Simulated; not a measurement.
# Ti3Si: single-point calculation

Ti3Si (Fm-3m, 4 atoms in the cell), computed with DFT PBEsol, scalar-relativistic, plane waves, PAW, PAW set soft_1, spin-polarised.

The structure derives from a Materials Project entry. Figures and captions count atoms from 1; the log counts them from 0 in places.

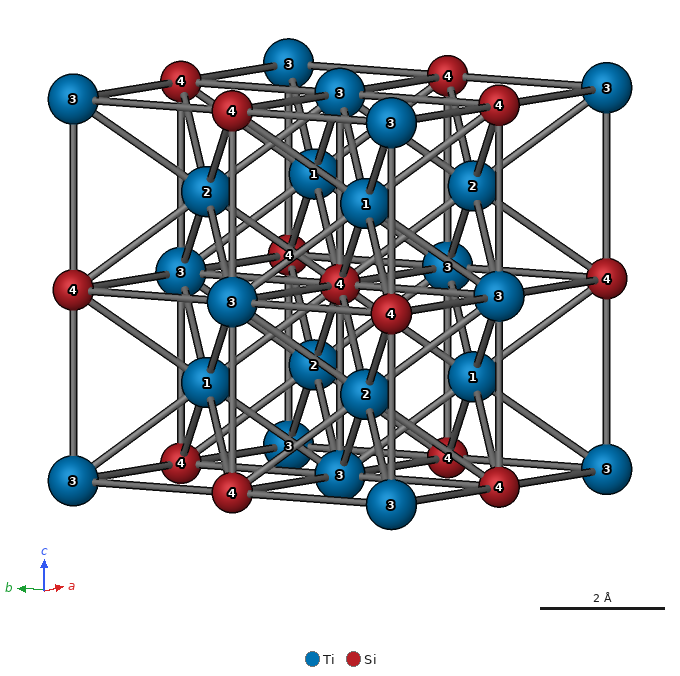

*The structure (ball-and-stick view of the cell 4 times as large as that of the calculation, set on its symmetry axes, seen at an oblique angle; atoms are numbered from 1 in the order of the input).*

Near neighbours in the crystal (not all of them lie inside the picture): Ti has 4 Si at 2.69 Å and 4 Ti at 2.69 Å; Ti has 6 Si at 3.11 Å and 8 Ti at 2.69 Å; Si has 14 Ti at 2.69 to 3.11 Å.

Input
```yaml
crystal:
  lattice:
    - [0.0, 3.1076141993, 3.1076141993]
    - [3.1076141993, 0.0, 3.1076141993]
    - [3.1076141993, 3.1076141993, 0.0]
  atoms:
    - { symbol: Ti, position: [0.75, 0.75, 0.75], spin: 0.19 }
    - { symbol: Ti, position: [0.25, 0.25, 0.25], spin: 0.19 }
    - { symbol: Ti, position: [0.0, 0.0, 0.0], spin: 0.79 }
    - { symbol: Si, position: [0.5, 0.5, 0.5] }
basis:
  ecutwfc: 520.0
kpoints:
  mp_grid: { grid: [12, 12, 12] }
hamiltonian:
  xc: pbesol
  pseudopotentials: { kind: paw, paw: { folder: soft_1 } }
scf:
  occupations: { method: gaussian, width: 0.15 }
output:
  forces: true
  stress: true
  eigenvalues: true
  populations: true
  write_density: true
  write_potential: true
  elf: true
  volumetric_format: npy
magnetization:
  spin_polarized: true
```

Launch command:
```bash
dft run input.yaml --threads 4 --pin off --max-ram 8192MiB --backend cpu --events-out ev --progress --plain --runs-dir out
```

Output
```
Warning: [file] the record states the generating functional pbe (its physics header spells it `PBE`), which answers neither for hamiltonian.xc's functional nor for the pbesol family's — results may be inconsistent (PPs are generated against a specific XC)
Warning: [file] the record states the generating functional pbe (its physics header spells it `PBE`), which answers neither for hamiltonian.xc's functional nor for the pbesol family's — results may be inconsistent (PPs are generated against a specific XC)
Engine: dft, aarch64-unknown-linux-gnu
Pseudopotentials: kind: paw
Pseudopotential: Ti, paw, valence charge 12, recommended cutoff 420 eV (normal), [file]
Pseudopotential: Si, paw, valence charge 4, recommended cutoff 420 eV (normal), [file]
Functional definition: PBEsol
  exchange = pbesol_x
  correlation = pbesol_c
Crystal: 4 atoms, lattice volume = 60.022 Å³
Basis set: ecut = 520 eV, 1639 PW (Γ), exchange–correlation on 72×72×72 points (8 copies of the dense FFT grid, shifted against one another)
Bands: 25, of which v1, the nominal top of the filled ones, is band 20 counted from 1 (19 counted from 0)
Symmetry: 48 space group operations
Space group: Fm-3m (ITA 225), of the structure as read, at distance tolerance 3.9e-5 Å
Magnetic group: BNS 225.116 (UNI 1618), of the structure as read, at distance tolerance 3.9e-5 Å
k-points: 72 of 1728
Non-local potential: Ti, projectors of the file, l = 0: 3, l = 1: 2, l = 2: 3, l = 3: 1
Non-local potential: Si, projectors of the file, l = 0: 2, l = 1: 2, l = 2: 1
PAW form: soft (Blöchl's): semilocal exchange-correlation on the pseudo side does not see the compensation charge
PAW frozen core: Ti, regenerated for the run's functional, and the local potential with it (the file was generated under x = pbe(κ = 0.804, μ = 0.2195149727645171), c = pbe(β = 0.06672455060314922))
PAW frozen core: Si, regenerated for the run's functional, and the local potential with it (the file was generated under x = pbe(κ = 0.804, μ = 0.2195149727645171), c = pbe(β = 0.06672455060314922))
PAW one-centre angular grid: Ti, 590 points (default); XC on 64 Gauss nodes
PAW one-centre angular grid: Si, 110 points (default); XC on 64 Gauss nodes
Initial density: superposition of atomic densities (chi_scale 0.1, normalization cell)
Starting moments: Σ|m| = 1.17 μB on 3 of 4 sites
Initial wavefunctions: pseudopotential atomic-orbital guess
Functional: x = pbesol(κ = 0.804, μ = 0.12345679012345678), c = pbesol(β = 0.046)
SCF iter   1: F=—  HF=-8044.711158 eV  |F-HF|=—  |Δ(HF+E_count)|=         —  Δρ=3.57e-2 (↑3.57e-2 ↓2.22e-2)  dr2=1.64e0  dr2_m=8.67e-2  M=0.648 μB ∫|m|=0.683 μB  β_m=0.30  ethr=3.10e-3  ⟨swp⟩=5.2  Hψ=13471  notcnv=0
Mixer restart at iter 1: flushing history
preconditioner: auto → Kerker (q_TF=auto, 2.550 Å⁻¹)  [metal: Δε(μ)=0.003 eV  Ē_g=4.560 eV  σ=0.150 eV  W_gap=0.01  n_scr=14 (ndim 8)  ℏωp=19.2 eV  f_vac=0.000  D(μ)=5.99/eV (n_scr^D=64)]
spin=Collinear: Kerker preconditioning applied to the charge; magnetization (m = ρ↑ − ρ↓) channel mixes plain (no charge-response kernel on spin).
SCF iter   2: F=—  HF=-8044.272405 eV  |F-HF|=—  |Δ(HF+E_count)|=   4.39e-1  Δρ=2.13e-2 (↑2.13e-2 ↓1.40e-2)  dr2=6.29e-1  dr2_m=2.60e-2  M=0.810 μB ∫|m|=0.838 μB  β_m=0.51  ethr=3.10e-3  ⟨swp⟩=2.0  Hψ=5504  notcnv=0  defer=1
SCF iter   3: F=—  HF=-8044.583108 eV  |F-HF|=—  |Δ(HF+E_count)|=   3.11e-1  Δρ=5.77e-3 (↑5.77e-3 ↓4.07e-3)  dr2=5.59e-2  dr2_m=2.24e-3  M=1.031 μB ∫|m|=1.057 μB  β_m=0.76  ethr=1.57e-3  ⟨swp⟩=2.6  Hψ=6037  notcnv=0
SCF iter   4: F=—  HF=-8044.710630 eV  |F-HF|=—  |Δ(HF+E_count)|=   1.28e-1  Δρ=2.55e-3 (↑2.55e-3 ↓2.41e-3)  dr2=2.97e-3  dr2_m=2.76e-3  M=1.164 μB ∫|m|=1.193 μB  β_m=0.80  ethr=1.40e-4  ⟨swp⟩=2.0  Hψ=5565  notcnv=0
SCF iter   5: F=—  HF=-8044.710070 eV  |F-HF|=—  |Δ(HF+E_count)|=   5.60e-4  Δρ=1.56e-3 (↑1.11e-3 ↓1.56e-3)  dr2=4.90e-4  dr2_m=9.09e-4  M=1.200 μB ∫|m|=1.234 μB  β_m=0.90  ethr=7.43e-6  ⟨swp⟩=2.5  Hψ=6762  notcnv=0
SCF iter   6: F=—  HF=-8044.710864 eV  |F-HF|=—  |Δ(HF+E_count)|=   7.95e-4  Δρ=1.72e-3 (↑1.72e-3 ↓1.02e-3)  dr2=1.15e-3  dr2_m=8.50e-4  M=1.254 μB ∫|m|=1.293 μB  β_m=0.88  ethr=1.22e-6  ⟨swp⟩=2.0  Hψ=6408  notcnv=0
SCF iter   7: F=—  HF=-8044.711295 eV  |F-HF|=—  |Δ(HF+E_count)|=   4.31e-4  Δρ=6.32e-4 (↑6.32e-4 ↓5.44e-4)  dr2=1.54e-4  dr2_m=1.61e-4  M=1.274 μB ∫|m|=1.316 μB  β_m=0.94  ethr=1.22e-6  ⟨swp⟩=2.0  Hψ=6318  notcnv=0
SCF iter   8: F=—  HF=-8044.711356 eV  |F-HF|=—  |Δ(HF+E_count)|=   6.16e-5  Δρ=8.05e-5 (↑7.55e-5 ↓8.05e-5)  dr2=1.33e-5  dr2_m=1.28e-6  M=1.297 μB ∫|m|=1.344 μB  β_m=0.97  ethr=3.86e-7  ⟨swp⟩=2.5  Hψ=6522  notcnv=0
SCF iter   9: F=—  HF=-8044.711358 eV  |F-HF|=—  |Δ(HF+E_count)|=   1.81e-6  Δρ=5.41e-5 (↑2.60e-5 ↓5.41e-5)  dr2=9.93e-7  dr2_m=8.26e-7  M=1.293 μB ∫|m|=1.339 μB  β_m=0.99  ethr=3.32e-8  ⟨swp⟩=2.0  Hψ=5053  notcnv=0
SCF iter  10: F=—  HF=-8044.711359 eV  |F-HF|=—  |Δ(HF+E_count)|=   1.06e-6  Δρ=5.14e-6 (↑1.31e-6 ↓5.14e-6)  dr2=1.76e-8  dr2_m=4.36e-9  M=1.295 μB ∫|m|=1.342 μB  β_m=0.97  ethr=2.48e-9  ⟨swp⟩=2.5  Hψ=5996  notcnv=0
iter 11 met the thresholds in force, and the SCF goes on: an eigenvalue changes by 0.56 meV, over its tolerance of 0.50 meV (output.eigenvalues, Limitations)
SCF iter  11: F=-8044.711359 eV  HF=-8044.711359 eV  |F-HF|=1.70e-8  |Δ(HF+E_count)|=   3.47e-9  Δρ=2.79e-6 (↑2.79e-6 ↓1.57e-6)  dr2=1.85e-8  dr2_m=3.38e-10  M=1.296 μB ∫|m|=1.342 μB  β_m=0.99  ethr=4.40e-11  ⟨swp⟩=4.4  Hψ=19131  notcnv=0
SCF iter  12: F=-8044.711359 eV  HF=-8044.711359 eV  |F-HF|=5.13e-10  |Δ(HF+E_count)|=   1.61e-9  Δρ=5.69e-7 (↑5.69e-7 ↓2.53e-7)  dr2=5.65e-10  dr2_m=2.19e-11  M=1.296 μB ∫|m|=1.342 μB  ethr=4.40e-11  ⟨swp⟩=4.1  Hψ=15519  notcnv=0
SCF 1 converged in 12 iterations: F = -8044.711359 eV  dr2 = 5.65e-10
  greatest PAW one-centre occupation: 0.999 electrons in one spin orbital (limit 2), on the Ti atom at site 2 (counted from 0), in its partial waves of l = 0
```

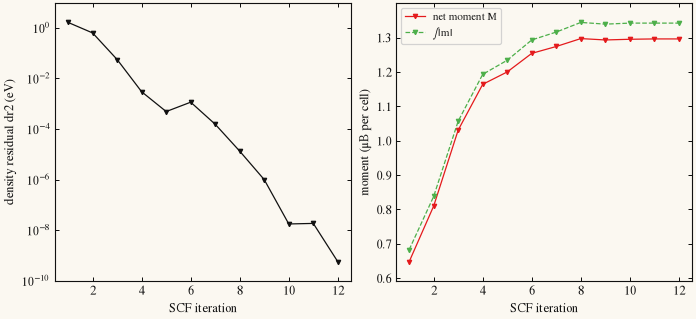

*Convergence of the self-consistent field: density residual dr2 and magnetic moment against the SCF iteration.*

The residual comes down, with one marked jump up, by a factor of about 2.5, at step 6. The net moment goes from 0.6 to 1.3 μB per cell.

```
the search or the solves at the SCF's close seem to have found levels that the self-consistency loop had missed (the run counts 1). By its estimate they hold under 1e-12 electrons; where the run keeps them, the occupations were computed again with them
SCF converged after 12 iterations
an eigenvalue changed by more than its tolerance at an iteration that met the thresholds in force, so the SCF went on 1 time: the last check found none over its tolerance
Magnetization: 1.2956 μB (20.6478 up, 19.3522 down)
Absolute magnetization: 1.3456 μB (∫|ρ↑−ρ↓|, with the PAW one-centre terms)
Spin contamination: 0.0312 ħ² per cell (⟨S²⟩ above its minimum at these occupations)
Per-site moments (μB) at R_I (Å): [(0.1601635416101821, 1.1101500472239527), (0.1601635416101822, 1.1101500472239532), (0.6724701401523333, 1.110150047223953), (-0.017697974485561152, 1.1101500472239527)]
Free energy (F): -8044.711359 eV
Harris-Foulkes:  -8044.711359 eV  (|F-HF|=5.13e-10)
Internal energy: -8044.662855 eV  (E = F + TS)
E sigma→0 (E₀):  -8044.687107 eV
Entropy (-TS):   -0.048504 eV (-12.126 meV/atom)
Fermi energy:    14.047379 eV
--- Per-component energies (eV) ---
  E_band       = -402.545572
  E_kinetic    = 893.064471
  E_local      = -2736.097099  (includes V_loc(G=0)·N_el)
  E_nonlocal   = 211.066936
  E_hartree    = 1121.124386
  E_xc         = -404.838353
  E_vxc        = -487.079058  (∫ρ·V_xc dr)
  E_paw        = -3551.823000  (= ΣΔE_a)
  E_vpaw       = -525.749985  (= ΣTr[D̂ρ^β])
  E_aug_tail   = -0.000070  (compensation charges beyond the density's cutoff)
  E_ewald      = -3577.609841
  E_core_change = 0.449714  (= ΣΔE_core)
  E_smearing   = -0.048504  (= −TS)
  E_closure    = -0.000000  (closes the sum)
  Σ components = -8044.711359   (vs F -8044.711359, Δ=0.00e0)
--- Forces (eV/Å), atoms counted from 1 ---
  atom   1  Ti     0.00000000     0.00000000    -0.00000000
  atom   2  Ti    -0.00000000    -0.00000000     0.00000000
  atom   3  Ti    -0.00000000     0.00000000    -0.00000000
  atom   4  Si    -0.00000000     0.00000000     0.00000000
  max |Σ_I F_I| component: 1.85e-17 eV/Å
--- Stress (GPa, compression-positive) ---
       -0.047686      -0.000000      -0.000000
        0.000000      -0.047686       0.000000
        0.000000       0.000000      -0.047686
  P = ⅓ Tr σ = -0.0477 GPa (-0.477 kbar)
--- Band table (eV; the first three rows and the last of 144) ---
  k-point 0 ↑: bands = ["-42.2902", "-42.1459", "-41.9600", "-18.7679", "-18.7679", "-18.7679", "-18.6837", "-18.6837", "-18.6837", "-18.2504", "-18.2504", "-18.2504", "4.4461", "11.1251", "11.1251", "11.1251", "11.7901", "11.7901", "13.6886", "13.6886", "13.6886", "16.2707", "16.2993", "16.2993", "16.2993"]
  k-point 1 ↑: bands = ["-42.2863", "-42.1469", "-41.9629", "-18.7939", "-18.7813", "-18.7813", "-18.6721", "-18.6721", "-18.6498", "-18.2596", "-18.2487", "-18.2487", "4.5221", "10.9843", "11.0681", "11.0681", "11.9299", "11.9299", "13.6274", "13.6694", "13.6694", "16.0956", "16.1862", "16.1862", "16.4846"]
  k-point 2 ↑: bands = ["-42.2751", "-42.1499", "-41.9714", "-18.8266", "-18.8079", "-18.8079", "-18.6504", "-18.6504", "-18.5976", "-18.2825", "-18.2440", "-18.2440", "4.7410", "10.6259", "10.9830", "10.9830", "12.2498", "12.2498", "13.4329", "13.6223", "13.6223", "15.7544", "15.9090", "15.9090", "17.0191"]
  k-point 71 ↓: bands = ["-42.0412", "-42.0412", "-41.4511", "-18.7520", "-18.5803", "-18.5723", "-18.5723", "-18.3509", "-18.3502", "-17.7925", "-17.7925", "-17.7284", "6.2453", "10.2081", "10.2081", "11.3417", "12.4253", "13.5435", "13.5435", "14.2668", "14.6810", "14.6810", "14.9289", "15.7286", "16.5636"]
--- Löwdin populations: 4 sites ---
  site symbol       q [e]    m [muB]
     0     Ti     11.5970     0.1829
     1     Ti     11.5970     0.1829
     2     Ti     11.8385     0.8826
     3     Si      4.6063    -0.0141
  spilling = 0.009031 (of n_electrons = 40.000000)
```

File populations.tsv
```
# site	symbol	l	j	q_up	q_dn
# orbitals = lowdin
# n_electrons = 40.000000
# spilling = 0.009031
0	Ti	0_3S	-	0.971041	0.970500
0	Ti	0_4S	-	0.289707	0.284486
0	Ti	1_3P	-	2.994677	2.991639
0	Ti	2_3D	-	1.634547	1.460406
1	Ti	0_3S	-	0.971041	0.970500
1	Ti	0_4S	-	0.289707	0.284486
1	Ti	1_3P	-	2.994677	2.991639
1	Ti	2_3D	-	1.634547	1.460406
2	Ti	0_3S	-	0.968350	0.968426
2	Ti	0_4S	-	0.390530	0.375580
2	Ti	1_3P	-	2.986976	2.985442
2	Ti	2_3D	-	2.014660	1.148500
3	Si	0_3S	-	0.651488	0.653518
3	Si	1_3P	-	1.644615	1.656670
```

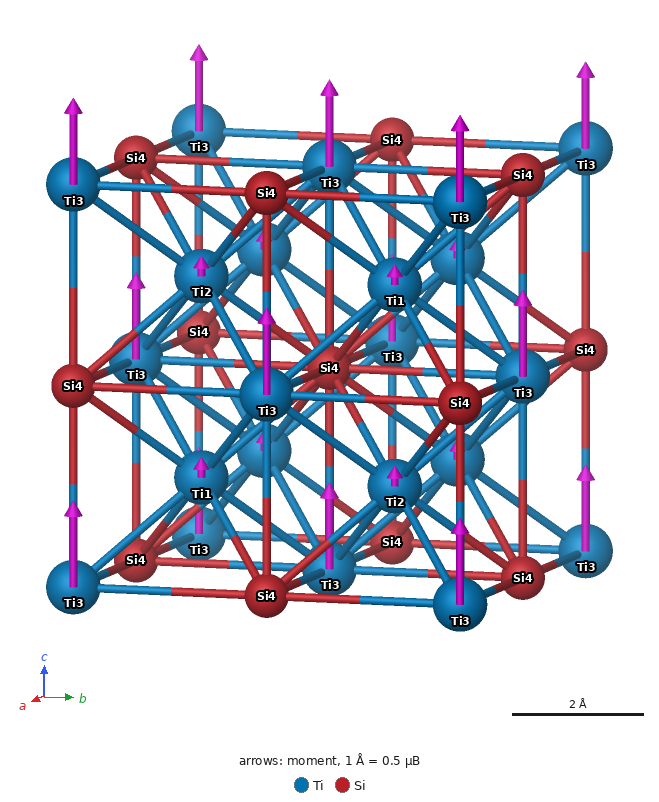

*Magnetic moments of the sites as pink arrows (ball-and-stick view of the cell 4 times as large as that of the calculation, set on its symmetry axes, seen slightly off an axis; atoms are numbered from 1 in the order of the input); small moments hardly show. The run is collinear, so the axis drawn is arbitrary.*

Site moments: Ti3 (0.67 μB); Ti1, Ti2 (0.16 μB). They are counted near the atoms and needn't add up to the moment of the cell.

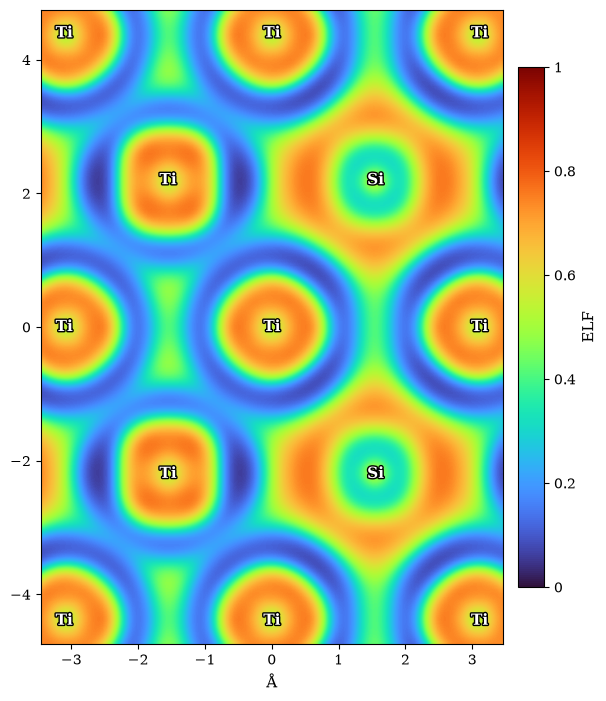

*ELF on the (101) plane of the conventional cell.*

Atoms in the plane: Ti and Si. Ti–Si (2.69 Å): the ELF is about 0.30 at the midpoint. Ti–Ti (2.69 Å): the ELF is about 0.20 at the midpoint; no localised pair between them. Ti–Si (3.11 Å): the ELF is about 0.50 at the midpoint. The strong features right at Ti lie inside the PAW spheres (semicore, d or f shells) and say nothing about bonding. In a PAW calculation such maps are meaningful between the atoms, not at the nuclei.

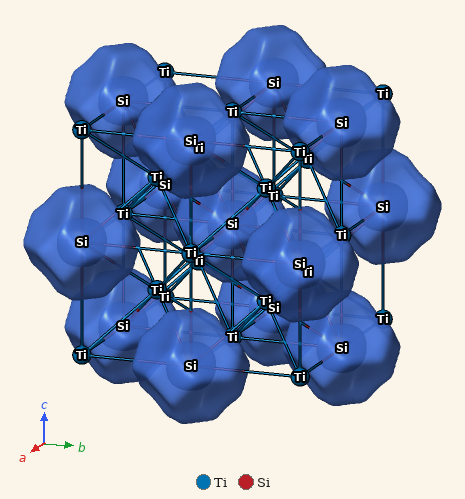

*Isosurface of the ELF at 0.55 (blue), seen slightly off an axis. Only the valence region is drawn (cores and ρ < 0.01 e/Å³ removed). Sticks mark near contacts. The outline is the cell set on symmetry axes.*

Along the contacts the grid gives the following. Ti–Si (2.69 Å): the ELF is about 0.30 at the midpoint. Ti–Ti (2.69 Å): the ELF is about 0.20 at the midpoint (no shared electron pair).

Summary

| quantity | value |
| --- | --- |
| outcome | converged |
| space group (tolerance 0.01 Å) | Fm-3m (225) |
| electrons treated | 40 |
| free energy | −8044.7114 eV |
| Fermi energy | 14.047 eV |
| gap on the k-point mesh | none (metallic) |
| net moment of the cell | 1.30 μB |
| integrated absolute moment | 1.35 μB |
| pressure | −0.05 GPa |
| largest force (length of the vector) | under 0.001 eV/Å |
| hardware | 4 threads of Arm Neoverse N1, 98 GiB of memory available, shared host |
| wall time | 19 s (CPU time 71 s) |
| peak memory | 0.58 GiB |

Notes

The electronic state found may not be the lowest one. The program warns: the PAW datasets were made with another functional.
